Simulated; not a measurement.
# AlNaH (doublet): one geometry, many settings at distance Al1–H3 = 1.833 Å

Aim: run AlNaH (doublet) at one geometry under a spread of methods and options, and see what each costs and gives.

Computed with an electronic-structure code, Gaussian basis. Level: the settings change from run to run.

35 further runs of the same task are left out: 22 for a known fault of the program, 10 that didn't finish, 3 set aside as unsound or not needed.

## 1. The geometry

The geometry derives from a PBE0/def2-TZVP stationary point (not a proven minimum). One bond is set to the value named and the two fragments are kept rigid.

3 atoms, charge 0, spin multiplicity 2.

Atoms are counted from 1 here; the program's logs count them from 0.

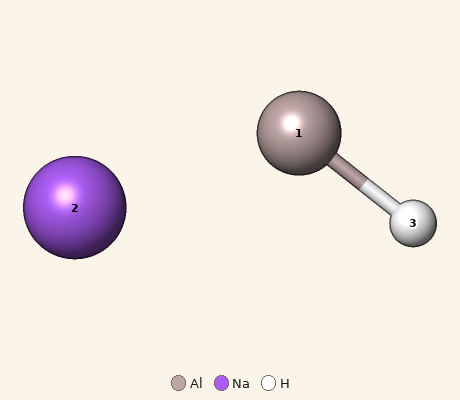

The structure; aluminium light grey, sodium purple, hydrogen white; atoms are numbered from 1 in the order of the file.

## 2. CASSCF(3,7)/6-31G

File in.yaml:

```yaml
crystal:
  periodic: [false, false, false]
  atoms:
    - {symbol: Al, position_ang: [0.000000, -0.100474, 1.318581]}
    - {symbol: Na, position_ang: [0.000000, 0.057583, -1.652951]}
    - {symbol: H, position_ang: [0.000000, 1.376207, 2.404537]}
basis:
  gaussian: {orbitals: 6-31G}
magnetization: {spin_polarized: false, initial_magnetization: 1}
hamiltonian: {pseudopotentials: {relativity: scalar}}
correlation: {active_space: {window: {electrons: 3, orbitals: 7}}}
```

The run is started by

```console
$ dft run in.yaml --threads 1 --pin off --events-out ev --progress --plain --max-ram 2393MiB
```

The program printed:

```text
Functional definition: HF
  name "HF"
  cite "Fock, Z. Phys. 61, 126 (1930) doi:10.1007/BF01340294"
  parent pbe
  exchange = exact_x
  correlation = 0
302 factors; integrals over basis functions are off by at most 1.4e-4 eV
mean field evaluation 1: about -11016.2661 eV, gradient 5.7e0 eV
mean field evaluation 2: about -11016.2789 eV, gradient 5.8e0 eV
mean field evaluation 4: about -11016.6407 eV, gradient 4.8e-1 eV
mean field evaluation 8: about -11016.6544 eV, gradient 3.1e-2 eV
mean field evaluation 16: about -11015.1952 eV, gradient 4.3e0 eV
mean field evaluation 32: about -11016.3492 eV, gradient 7.1e-1 eV
mean field evaluation 64: about -11016.6540 eV, gradient 1.6e-1 eV
mean field -11016.65446568 eV, -404.8545842571 hartree, gradient 1.9e-6 eV, S^2 0.750000; 8 other end points of the search recorded, 0 dependent functions left out
reference -11016.65446568 eV, -404.8545842571 hartree; 13, 12 occupied and 15, 16 virtual orbitals, 302 factors
state -11017.37530920 eV, -404.8810747678 hartree
Total energy: -11017.37530920 eV, -404.8810747678 hartree
Relativity: scalar
```

It took 1.4 s on 1 thread of AMD EPYC 7B13, shared host.

From the report: 147 determinants; active occupations 1.92, 0.99, 0.04, 0.03, 0.01, 0.01, 0.00.

## 3. MRCISD+Q(relaxed)(5,8)/6-31G

in.yaml, as its differences from that of step 2:

```diff
@@ -9,3 +9,3 @@
 magnetization: {spin_polarized: false, initial_magnetization: 1}
-hamiltonian: {pseudopotentials: {relativity: scalar}}
-correlation: {active_space: {window: {electrons: 3, orbitals: 7}}}
+correlation: {method: fic_mrcisd_q_relaxed, electrons: outside_noble_gas, active_space: {window: {electrons: 5, orbitals: 8}}}
+accuracy: high
```

The command is unchanged.

The program printed, shortened:

```text
Functional definition: HF
  name "HF"
  cite "Fock, Z. Phys. 61, 126 (1930) doi:10.1007/BF01340294"
  parent pbe
[...]
569 factors; integrals over basis functions are off by at most 5.1e-9 eV
[...]
mean field -11000.62266011 eV, -404.2654262691 hartree, gradient 1.6e-8 eV, S^2 0.750000; 8 other end points of the search recorded, 0 dependent functions left out
reference -11000.62266011 eV, -404.2654262691 hartree; 13, 12 occupied and 15, 16 virtual orbitals, 569 factors
state -11001.91584058 eV, -404.3129497747 hartree
contracted CI cycle   1: correlation 0.00000000 eV, 0.0000000000 hartree, residual 1.98e0 eV
contracted CI cycle   2: correlation -0.18039176 eV, -0.0066292749 hartree, residual 7.78e-1 eV
contracted CI cycle   3: correlation -0.19916020 eV, -0.0073190025 hartree, residual 4.07e-1 eV
[...]
contracted CI cycle  14: correlation -0.20740158 eV, -0.0076218673 hartree, residual 1.83e-3 eV
contracted CI cycle  15: correlation -0.20740170 eV, -0.0076218719 hartree, residual 1.12e-3 eV
contracted CI cycle  16: correlation -0.20740174 eV, -0.0076218735 hartree, residual 6.09e-4 eV
contracted CI cycle  17: correlation -0.20740175 eV, -0.0076218739 hartree, residual 3.31e-4 eV
contracted CI cycle  18: correlation -0.20740176 eV, -0.0076218740 hartree, residual 1.63e-4 eV
contracted CI cycle  19: correlation -0.20740176 eV, -0.0076218741 hartree, residual 8.24e-5 eV
contracted CI cycle  20: correlation -0.20740176 eV, -0.0076218741 hartree, residual 4.28e-5 eV
contracted CI cycle  21: correlation -0.20740176 eV, -0.0076218741 hartree, residual 2.23e-5 eV
contracted CI cycle  22: correlation -0.20740176 eV, -0.0076218741 hartree, residual 1.18e-5 eV
state -11001.91584058 eV, -404.3129497747 hartree; corrected -11002.12629667 eV, -404.3206838937 hartree
Total energy: -11002.12629667 eV, -404.3206838937 hartree
```

It took 9 s on 1 thread of AMD EPYC 7B13, shared host.

From the report: 882 determinants; active occupations 1.96, 1.92, 0.99, 0.04, 0.04, 0.03, 0.01, 0.00.

## 4. CCSD(T)/pcseg-2

File in.yaml:

```yaml
crystal:
  periodic: [false, false, false]
  atoms:
    - {symbol: Al, position_ang: [0.000000, -0.100474, 1.318581]}
    - {symbol: Na, position_ang: [0.000000, 0.057583, -1.652951]}
    - {symbol: H, position_ang: [0.000000, 1.376207, 2.404537]}
basis:
  gaussian: {orbitals: pcseg-2, point_charges: [{charge: 0.50, position_ang: [4.196, -0.246, 0.920]}]}
magnetization: {spin_polarized: false, initial_magnetization: 1}
hamiltonian: {xc: {name: r2SCAN}}
correlation: {method: ccsd_t, electrons: outside_noble_gas}
output: {forces: true}
```

Same command.

The program printed, shortened:

```text
Functional definition: r2SCAN
  name "r2SCAN"
  cite "Furness, Kaplan, Ning, Perdew & Sun, J. Phys. Chem. Lett. 11, 8208 (2020) doi:10.1021/acs.jpclett.0c02405"
  cite "Furness, Kaplan, Ning, Perdew & Sun, J. Phys. Chem. Lett. 11, 9248 (2020) doi:10.1021/acs.jpclett.0c03077"
  parent r2scan
[...]
460 factors; integrals over basis functions are off by at most 1.5e-3 eV
[...]
mean field -11026.43452839 eV, -405.2139949324 hartree, gradient 2.9e-6 eV, S^2 0.750000; 5 other end points of the search recorded, 0 dependent functions left out
[...]
10 core orbitals not correlated: weight in the atoms' cores, before any rotation towards them, 1.000 or more for the frozen orbitals, at most 0.000 for the correlated occupied ones
reference -11001.29898658 eV, -404.2902808087 hartree; 3, 2 occupied and 54, 55 virtual orbitals, 460 factors
second order -1.85732495 eV of doubles, -0.12813323 eV of singles
cycle   1  -2.29029538 eV  change   -3.0e-1 eV  update   6.1e-2
[...]
cycle  22  -2.45861990 eV  change    2.5e-8 eV  update   9.4e-8
perturbative correction -0.06803285 eV, -0.0025001610 hartree
[...]
Total energy: -11003.82563933 eV, -404.3831335844 hartree
Atom 0 at     0.000000    -0.100474     1.318581 Å, force     0.012553     1.161513     1.017925 eV/Å
Atom 1 at     0.000000     0.057583    -1.652951 Å, force    -0.017133     0.032307    -0.099257 eV/Å
Atom 2 at     0.000000     1.376207     2.404537 Å, force     0.043755    -1.209932    -0.945847 eV/Å
Dipole moment:    -0.314614    -0.258017    -1.369109 e Å
```

Wall time 15 s (1 thread of AMD EPYC 7B13, shared host); peak memory 0.27 GiB.

From the report: correlation -2.5267 eV; T1 0.031; largest double amplitude 0.05. The orbitals are Kohn-Sham ones, so correlation energy and T1 don't compare with those on Hartree-Fock orbitals.

## 5. CISD/6-31G*

File in.yaml:

```yaml
crystal:
  periodic: [false, false, false]
  atoms:
    - {symbol: Al, position_ang: [0.000000, -0.100474, 1.318581]}
    - {symbol: Na, position_ang: [0.000000, 0.057583, -1.652951]}
    - {symbol: H, position_ang: [0.000000, 1.376207, 2.404537]}
basis:
  gaussian: {orbitals: "6-31G*"}
magnetization: {spin_polarized: false, initial_magnetization: 1}
correlation: {active_space: {ras: {orbitals: [12, 1, 27], electrons: 25, max_holes: 2, max_particles: 2}, fixed_orbitals: true}}
scf: {lower_state_search: full}
```

Same command.

The program printed, shortened:

```text
Functional definition: HF
  name "HF"
  cite "Fock, Z. Phys. 61, 126 (1930) doi:10.1007/BF01340294"
  parent pbe
[...]
356 factors; integrals over basis functions are off by at most 8.3e-4 eV
[...]
mean field -11000.86383372 eV, -404.2742892359 hartree, gradient 2.4e-6 eV, S^2 0.750000; 11 other end points of the search recorded, 0 dependent functions left out
reference -11000.86383372 eV, -404.2742892359 hartree; 13, 12 occupied and 27, 28 virtual orbitals, 356 factors
state -11003.06732265 eV, -404.3552659604 hartree
Total energy: -11003.06732265 eV, -404.3552659604 hartree
```

It took 29 s on 1 thread of AMD EPYC 7B13, shared host.

From the report: 144,284 determinants.

## 6. The runs in one table

```
                                                      level         correlated  functions  energy (eV)   time
                         CASSCF(3,7)/6-31G (relativity set)                            28  -11017.3753  1.4 s
                               MRCISD+Q(relaxed)(5,8)/6-31G  outside noble gas         28  -11002.1263    9 s
CCSD(T)/pcseg-2 (beside a point charge, on r2SCAN orbitals)  outside noble gas         67  -11003.8256   15 s
                                                CISD/6-31G*                all         40  -11003.0673   29 s
```

## 7. What came out

| quantity | value |
| --- | --- |
| runs | 4 |
| quickest | CASSCF(3,7)/6-31G (relativity set), 1.4 s |
| slowest | CISD/6-31G*, 29 s |

**Reading.** Total energies in different bases, with other cores or another treatment of relativity can't be set against each other. CISD/6-31G* took 20 times as long as CASSCF(3,7)/6-31G (relativity set); the jobs differ in more than the method.
